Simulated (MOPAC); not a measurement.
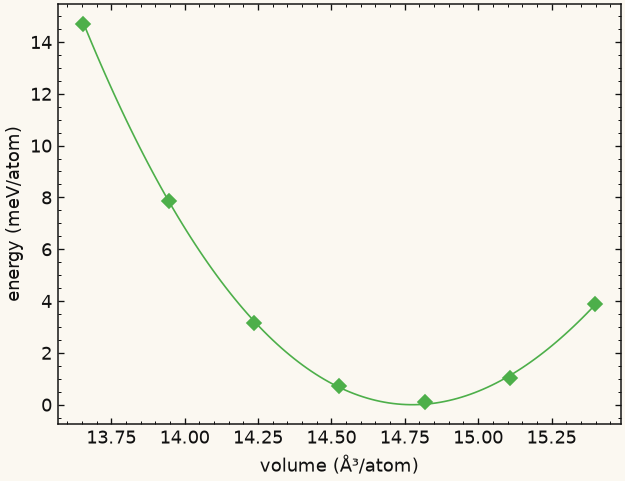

The picture above shows the energy against volume for NaH, space group Fm-3m (No. 225).

The given structure:
```yaml
crystal:
  lattice:
    - [4.88000, 0.00000, 0.00000]
    - [0.00000, 4.88000, 0.00000]
    - [0.00000, 0.00000, 4.88000]
  atoms:
    - { symbol: Na, position: [0.00000, 0.00000, 0.00000] }
    - { symbol: Na, position: [0.00000, 0.50000, 0.50000] }
    - { symbol: Na, position: [0.50000, 0.00000, 0.50000] }
    - { symbol: Na, position: [0.50000, 0.50000, 0.00000] }
    - { symbol: H, position: [0.50000, 0.00000, 0.00000] }
    - { symbol: H, position: [0.00000, 0.50000, 0.00000] }
    - { symbol: H, position: [0.00000, 0.00000, 0.50000] }
    - { symbol: H, position: [0.50000, 0.50000, 0.50000] }
```

Method: tight-binding or semiempirical theory, no spin polarisation; energies at scaled volumes of the given cell, shape and fractions fixed, counted from the fit's minimum, third-order Birch-Murnaghan fit (MOPAC 23.2.5). Level: MNDOD.

| setting | value |
| --- | --- |
| k mesh | 1×1×1 |
| potentials | the method's own minimal valence basis |
| program settings | supercell 2,2,2, atoms in supercell 64 |

Give the fitted equation-of-state parameters.

Answer. A third-order Birch–Murnaghan fit gives V0 = 14.78 Å³/atom, B0 = 49.9 GPa and B′ = 3.1.

Limits of the calculation: gamma point supercell.

The computed values:

```
volume (Å³/atom)  energy (meV/atom)
           13.66              14.71
           13.95               7.87
           14.24               3.15
           14.53               0.71
           14.82               0.08
           15.11               1.04
           15.40               3.89
```

Run time: the MOPAC run behind this took 7 s of wall time on one thread of Arm Neoverse V2. The host was shared with other jobs.
